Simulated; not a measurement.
Single-point calculation, with input and output: Hf$_{2}$Cu

Hf$_{2}$Cu (3 atoms in the cell), computed with DFT, PBEsol, dispersion d3bjatm, plane waves, PAW, no spin polarisation.

The structure derives from an entry of the Crystallography Open Database. Figures and captions count atoms from 1; the log counts them from 0 in places.

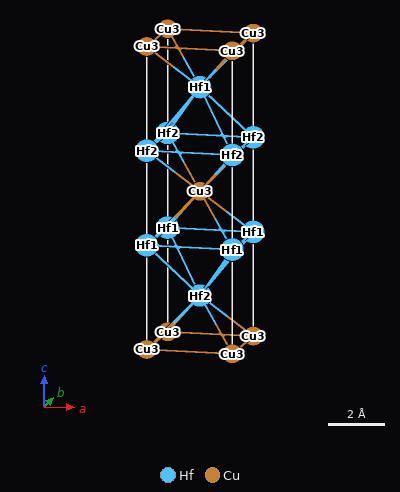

*The structure as given in the input (ball-and-stick view of the cell 2 times as large as that of the calculation, set on its symmetry axes, seen slightly off an axis; atoms are numbered from 1 in the order of the input). An atom can appear more than once, as a periodic image.*

Near neighbours in the periodic cell (some may lie outside the picture): Hf has 4 Cu at 2.84 Å and 8 Hf at 3.07 to 3.17 Å; Cu has 4 Cu at 3.17 Å and 8 Hf at 2.84 Å.

### Input file
```yaml
crystal:
  lattice:
    - [-1.5843934784, 1.5843934784, 5.569159063]
    - [1.5843934784, -1.5843934784, 5.569159063]
    - [1.5843934784, 1.5843934784, -5.569159063]
  atoms:
    - { symbol: Hf, position: [0.3439021676, 0.3439021676, 0.0] }
    - { symbol: Hf, position: [0.6560978324, 0.6560978324, 0.0] }
    - { symbol: Cu, position: [0.0, 0.0, 0.0] }
basis:
  ecutwfc: 420
  ecutrho_ratio: 4
kpoints:
  mp_grid: { grid: [16, 16, 16] }
hamiltonian:
  xc: pbesol
  dispersion: d3bjatm
scf:
  occupations: { method: gaussian, width: 0.05 }
  mixing: { preconditioner: ldos }
output:
  forces: true
  stress: true
  write_density: true
  write_potential: true
  elf: true
  volumetric_format: npy
```

Command:
```bash
dft run input.yaml --threads 4 --pin off --max-ram 9216MiB --backend cpu --events-out ev --progress --plain --runs-dir out
```

### What the program printed
```
basis.fft_grid_basis auto: the FFT boxes are laid along the combinations [[1, -1, 0], [0, 1, 0], [1, 0, 1]] of the cell's own vectors, 4.481, 6.003 and 3.169 Å long. The dense box has 30×45×24 points. Along the cell's own vectors, as sized, it would have 45×45×45, 2.81 times as many. Of the 16 symmetry operations that the crystal satisfies within crystal.symmetry.tolerance (time reversal apart; of a slab, those that keep its plane) the dense box along the cell's own vectors carries 16, and the one as laid loses 14 of those. basis.fft_grid_basis: typed keeps the cell's own vectors: state it where this run's energies or levels are differenced outside the engine with another run's, or held beside a run that keeps those vectors. Those combinations have planes normal to reciprocal vector 3, as the cell's own vectors have. Each planar average written beside output.write_density, output.write_potential has a row for each plane of the box: 24. The volumetric files lie along those combinations, not along the cell's own vectors: a cube or XSF file states them, and fields.json those of NumPy files.
Engine: dft, aarch64-unknown-linux-gnu
Pseudopotentials: kind: paw
Pseudopotential: Hf, paw, valence charge 26, recommended cutoff 420 eV (normal), Hf.paw
Pseudopotential: Cu, paw, valence charge 19, recommended cutoff 420 eV (normal), Cu.paw
Functional definition: PBEsol
  exchange = pbesol_x
  correlation = pbesol_c
Crystal: 3 atoms, lattice volume = 55.921 Å³
Basis set: ecut = 420 eV, 1087 PW (Γ), FFT grids on a1−a2, a2, a1+a3, exchange–correlation on 60×90×48 points (8 copies of the dense FFT grid, shifted against one another)
Bands: 43, of which v1, the nominal top of the filled ones, is band 36 counted from 1 (35 counted from 0)
Symmetry: 16 space group operations
Space group: I4/mmm (ITA 139), of the structure as read, at distance tolerance 3.8e-5 Å
k-points: 349 of 4096
Non-local potential: Hf, projectors of the file, l = 0: 3, l = 1: 2, l = 2: 2, l = 3: 3
Non-local potential: Cu, projectors of the file, l = 0: 3, l = 1: 2, l = 2: 3, l = 3: 1
PAW form: soft (Blöchl's): semilocal exchange-correlation on the pseudo side does not see the compensation charge
PAW frozen core: Hf, regenerated for the run's functional, and the local potential with it (the file was generated under x = pbe(κ = 0.804, μ = 0.2195149727645171), c = pbe(β = 0.06672455060314922))
PAW frozen core: Cu, regenerated for the run's functional, and the local potential with it (the file was generated under x = pbe(κ = 0.804, μ = 0.2195149727645171), c = pbe(β = 0.06672455060314922))
PAW one-centre angular grid: Hf, 590 points (default); XC on 64 Gauss nodes
PAW one-centre angular grid: Cu, 590 points (default); XC on 64 Gauss nodes
Initial density: superposition of atomic densities (neutral atoms: chi_scale 0, normalization atom), corrected by the library's trained network
Initial wavefunctions: pseudopotential atomic-orbital guess
Functional: x = pbesol(κ = 0.804, μ = 0.12345679012345678), c = pbesol(β = 0.046)
SCF iter   1: F=—  HF=-37786.709548 eV  |F-HF|=—  |Δ(HF+E_count)|=         —  Δρ=1.52e-2  dr2=1.20e-1  ethr=1.77e-3  ⟨swp⟩=5.7  Hψ=47102  notcnv=0  defer=56
SCF iter   2: F=—  HF=-37786.824071 eV  |F-HF|=—  |Δ(HF+E_count)|=   1.15e-1  Δρ=4.41e-2  dr2=6.91e-1  ethr=1.69e-4  ⟨swp⟩=3.0  Hψ=32811  notcnv=0  defer=902
SCF iter   3: F=—  HF=-37786.698246 eV  |F-HF|=—  |Δ(HF+E_count)|=   1.26e-1  Δρ=6.45e-3  dr2=1.40e-2  ethr=1.69e-4  ⟨swp⟩=3.0  Hψ=29473  notcnv=0  defer=899
SCF iter   4: F=—  HF=-37786.695327 eV  |F-HF|=—  |Δ(HF+E_count)|=   2.92e-3  Δρ=8.03e-4  dr2=2.84e-4  ethr=1.97e-5  ⟨swp⟩=2.0  Hψ=22263  notcnv=0  defer=878
SCF iter   5: F=—  HF=-37786.695305 eV  |F-HF|=—  |Δ(HF+E_count)|=   2.18e-5  Δρ=5.01e-4  dr2=1.11e-4  ethr=4.01e-7  ⟨swp⟩=2.0  Hψ=24020  notcnv=0  defer=878
SCF iter   6: F=—  HF=-37786.695280 eV  |F-HF|=—  |Δ(HF+E_count)|=   2.53e-5  Δρ=5.22e-5  dr2=8.62e-7  ethr=1.57e-7  ⟨swp⟩=2.0  Hψ=21984  notcnv=0  defer=878
SCF iter   7: F=—  HF=-37786.695286 eV  |F-HF|=—  |Δ(HF+E_count)|=   5.84e-6  Δρ=4.31e-5  dr2=7.37e-7  ethr=1.41e-10  ⟨swp⟩=15.8  Hψ=152476  notcnv=0
SCF iter   8: F=-37786.695286 eV  HF=-37786.695286 eV  |F-HF|=3.77e-8  |Δ(HF+E_count)|=   1.14e-9  Δρ=9.36e-6  dr2=5.56e-8  ethr=1.41e-10  ⟨swp⟩=8.3  Hψ=106282  notcnv=0
SCF 1 converged in 8 iterations: F = -37786.695286 eV  dr2 = 5.56e-8
  greatest PAW one-centre occupation: 1.000 electrons in one spin orbital (limit 2), on the Cu atom at site 2 (counted from 0), in its partial waves of l = 0
```

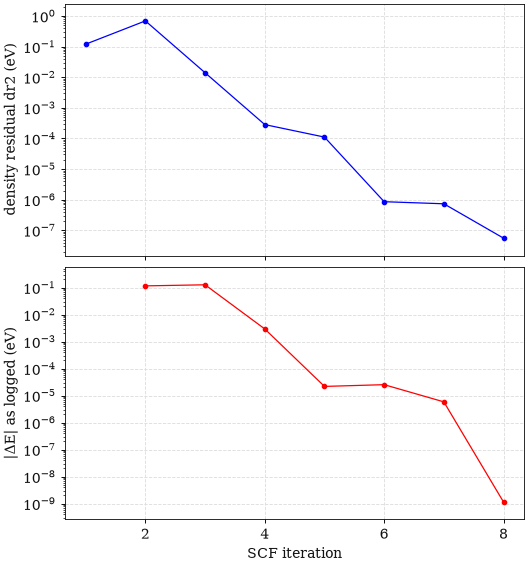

*Convergence of the self-consistent field: density residual dr2 and size of the energy change against the SCF iteration.*

The residual comes down, with one marked jump up, by a factor of about 6, at step 2.

```
SCF converged after 8 iterations
Free energy (F): -37786.695286 eV
Harris-Foulkes:  -37786.695286 eV  (|F-HF|=3.77e-8)
Internal energy: -37786.693531 eV  (E = F + TS)
E sigma→0 (E₀):  -37786.694409 eV
Entropy (-TS):   -0.001755 eV (-0.585 meV/atom)
Fermi energy:    19.324086 eV
--- Per-component energies (eV) ---
  E_band       = -273.402302
  E_kinetic    = 1148.212466
  E_local      = -14125.857361  (includes V_loc(G=0)·N_el)
  E_nonlocal   = -2090.269954
  E_hartree    = 6523.568893
  E_xc         = -684.790524
  E_vxc        = -647.652919  (∫ρ·V_xc dr)
  E_paw        = -15237.396032  (= ΣΔE_a)
  E_vpaw       = 2395.040051  (= ΣTr[D̂ρ^β])
  E_aug_tail   = 0.000243  (compensation charges beyond the density's cutoff)
  E_ewald      = -13321.450858
  E_disp       = -1.418790  (pairwise vdW)
  E_core_change = 2.708385  (= ΣΔE_core)
  E_smearing   = -0.001755  (= −TS)
  E_closure    = -0.000000  (closes the sum)
  Σ components = -37786.695286   (vs F -37786.695286, Δ=0.00e0)
--- Forces (eV/Å), atoms counted from 1 ---
  atom   1  Hf    -0.00000000     0.00000000    -0.01105704
  atom   2  Hf    -0.00000000     0.00000000     0.01105704
  atom   3  Cu     0.00000000     0.00000000     0.00000000
  max |Σ_I F_I| component: 3.12e-17 eV/Å
--- Stress (GPa, compression-positive) ---
       -7.558481      -0.000000      -0.000000
       -0.000000      -7.558481      -0.000000
        0.000000       0.000000      -7.503402
  P = ⅓ Tr σ = -7.5401 GPa (-75.401 kbar)
--- Band table (eV; the first three rows and the last of 349) ---
  k-point 0: bands = ["-93.4918", "-51.0225", "-51.0225", "-50.9558", "-42.4997", "-42.4348", "-11.4437", "-11.0419", "-11.0419", "-10.8867", "-10.8352", "-10.8352", "7.5355", "7.5480", "7.5480", "7.5535", "7.5617", "7.5639", "7.5659", "7.5659", "7.5812", "7.5892", "7.5892", "7.6034", "7.6034", "7.6066", "11.3653", "15.3626", "15.4160", "15.4840", "16.1201", "16.1201", "16.2600", "17.6159", "18.3307", "19.9525", "21.7169", "21.7169", "21.9535", "22.6315", "22.6315", "22.9447", "23.6231"]
  k-point 1: bands = ["-93.4918", "-51.0226", "-51.0226", "-50.9558", "-42.4970", "-42.4344", "-11.4371", "-11.0682", "-11.0591", "-10.8707", "-10.8569", "-10.8478", "7.5373", "7.5467", "7.5486", "7.5535", "7.5632", "7.5637", "7.5657", "7.5661", "7.5824", "7.5878", "7.5889", "7.6015", "7.6019", "7.6065", "11.5302", "15.4123", "15.4405", "15.5776", "16.0901", "16.1883", "16.2348", "17.7303", "18.2560", "19.9607", "21.3702", "21.4702", "21.6281", "22.6188", "22.7582", "23.3687", "24.0059"]
  k-point 2: bands = ["-93.4918", "-51.0230", "-51.0230", "-50.9558", "-42.4892", "-42.4334", "-11.4199", "-11.1208", "-11.1081", "-10.9157", "-10.8834", "-10.8475", "7.5424", "7.5450", "7.5507", "7.5531", "7.5622", "7.5648", "7.5649", "7.5677", "7.5856", "7.5856", "7.5881", "7.5961", "7.5983", "7.6054", "12.0071", "15.5137", "15.5473", "15.7286", "16.0199", "16.1557", "16.4899", "18.0285", "18.0512", "19.9511", "20.8811", "20.9883", "21.4254", "22.2930", "22.6262", "23.6212", "24.8775"]
  k-point 348: bands = ["-93.4918", "-51.0225", "-51.0225", "-50.9559", "-42.4966", "-42.4380", "-11.3505", "-11.0482", "-11.0482", "-10.9877", "-10.8286", "-10.8286", "7.5308", "7.5492", "7.5492", "7.5548", "7.5561", "7.5661", "7.5661", "7.5732", "7.5832", "7.5832", "7.5866", "7.6039", "7.6086", "7.6086", "12.7311", "13.2624", "15.2138", "15.2871", "16.1227", "16.1227", "16.2641", "17.9781", "18.4137", "19.7602", "20.8002", "20.8002", "22.5269", "23.5704", "24.8485", "24.8485", "25.0340"]
```

### File rho_z.tsv
```
# z_ang	rho[e/angstrom^3]
# format = dft-planar-average/11
# lattice	-1.584393478	1.584393478	5.569159063
# lattice	1.584393478	-1.584393478	5.569159063
# lattice	1.584393478	1.584393478	-5.569159063
# sites	3
# site	72	0.000000000	0.000000000	3.830491747
# site	72	0.000000000	0.000000000	7.307826379
# site	29	0.000000000	0.000000000	0.000000000
0.000000	3.256071e0
0.250125	3.106828e0
0.500251	2.710183e0
0.750376	2.185686e0
1.000502	1.654265e0
1.250627	1.194410e0
1.500753	8.377161e-1
1.750878	5.839105e-1
2.001004	4.168634e-1
2.251129	3.154084e-1
2.501254	2.590749e-1
2.751380	2.316329e-1
3.001505	2.234757e-1
3.251631	2.316329e-1
3.501756	2.590749e-1
3.751882	3.154084e-1
4.002007	4.168634e-1
4.252133	5.839105e-1
4.502258	8.377161e-1
4.752384	1.194410e0
5.002509	1.654265e0
5.252634	2.185686e0
5.502760	2.710183e0
5.752885	3.106828e0
```

### File v_z.tsv
```
# z_ang	v_es[eV]	v_tot[eV]
# format = dft-planar-average/11
# xc	pbesol
# density_cutoff_ev	1680
# datasets	Hf=:simpson_from_first_knot:soft:shift=-916684	Cu=:simpson_from_first_knot:soft:shift=-1116002
# lattice	-1.584393478	1.584393478	5.569159063
# lattice	1.584393478	-1.584393478	5.569159063
# lattice	1.584393478	1.584393478	-5.569159063
# sites	3
# site	72	0.000000000	0.000000000	3.830491747
# site	72	0.000000000	0.000000000	7.307826379
# site	29	0.000000000	0.000000000	0.000000000
0.000000	5.945775e0	-8.248364e0
0.250125	6.086797e0	-8.007983e0
0.500251	6.517089e0	-7.295076e0
0.750376	7.255198e0	-6.130193e0
1.000502	8.316952e0	-4.550434e0
1.250627	9.691388e0	-2.624660e0
1.500753	1.130923e1	-4.662912e-1
1.750878	1.302937e1	1.762423e0
2.001004	1.466428e1	3.857979e0
2.251129	1.603974e1	5.622288e0
2.501254	1.703123e1	6.909569e0
2.751380	1.759623e1	7.662847e0
3.001505	1.777601e1	7.908202e0
3.251631	1.759623e1	7.662847e0
3.501756	1.703123e1	6.909569e0
3.751882	1.603974e1	5.622288e0
4.002007	1.466428e1	3.857979e0
4.252133	1.302937e1	1.762423e0
4.502258	1.130923e1	-4.662912e-1
4.752384	9.691388e0	-2.624660e0
5.002509	8.316952e0	-4.550434e0
5.252634	7.255198e0	-6.130193e0
5.502760	6.517089e0	-7.295076e0
5.752885	6.086797e0	-8.007983e0
```

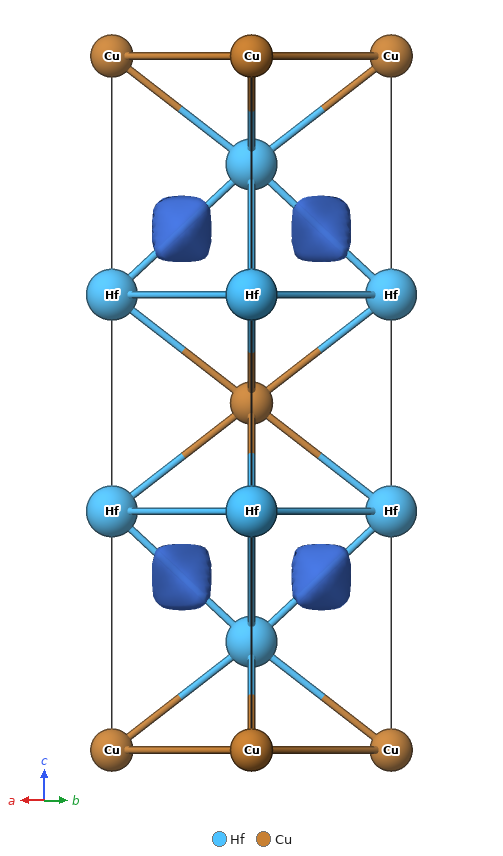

*Isosurface of the electron localisation function at 0.6 (blue), seen along [110]. Core shells and regions of very low density are left out. Sticks mark near contacts. The outline is the cell set on symmetry axes.*

Along the contacts the grid gives the following. Hf–Cu (2.84 Å): the ELF is about 0.25 at the midpoint (no localised pair between them). Hf–Hf (3.07 Å): the ELF is about 0.25 at the midpoint; no localised pair between them. The fields are those of the smooth PAW valence density.

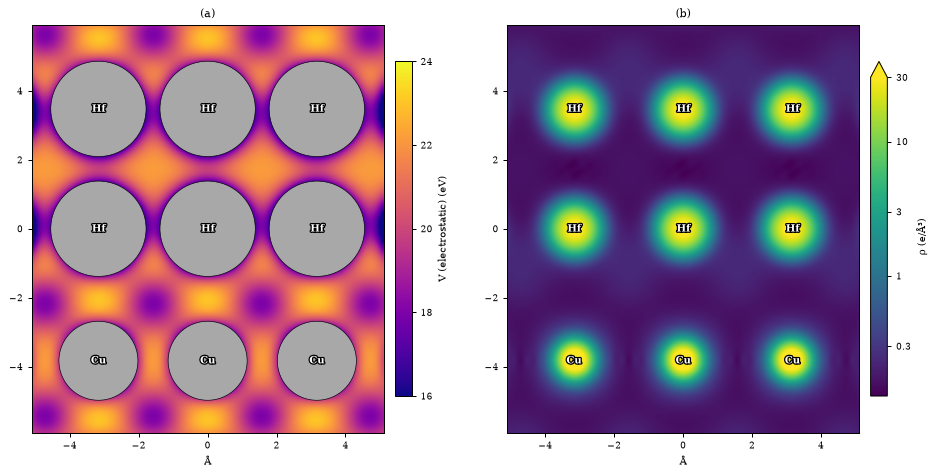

*(a) electrostatic potential (local pseudopotential plus Hartree) felt by an electron; (b) valence charge density (pseudo) on the (100) plane of the conventional cell. Grey discs, where drawn, cover atomic cores.*

Cu–Cu (3.17 Å): the density is about 0.15 e/Å³ at the midpoint. Hf–Hf (3.17 Å): the density is about 0.19 e/Å³ at the midpoint. Away from the nuclei the density in this plane falls to 0.13 e/Å³ at its lowest. Outside the cores the potential energy rises away from the atoms and is highest about 1.8 Å from the nearest atoms; outside the discs it spans about 6 eV, and its zero is arbitrary.

### Results in brief

```json
{"quantity": "outcome", "value": "converged"}
{"quantity": "space group (tolerance 0.01 Å)", "value": "I4/mmm (139)"}
{"quantity": "electrons treated", "value": "71"}
{"quantity": "free energy", "value": "−37786.6953 eV"}
{"quantity": "Fermi energy", "value": "19.324 eV"}
{"quantity": "pressure", "value": "−7.54 GPa"}
{"quantity": "largest force (length of the vector)", "value": "0.011 eV/Å"}
{"quantity": "hardware", "value": "4 threads of Arm Neoverse V1, 24 GiB of memory available, shared host"}
{"quantity": "wall time", "value": "22 s (CPU time 83 s)"}
{"quantity": "peak memory", "value": "0.83 GiB"}
```

Settings chosen away from the usual ones: scf.mixing.preconditioner = "ldos", hamiltonian.dispersion = "d3bjatm". Spin–orbit coupling is left out, which matters for Hf. The cell is under a tension of 7.5 GPa at this level, so it is not at its equilibrium volume.
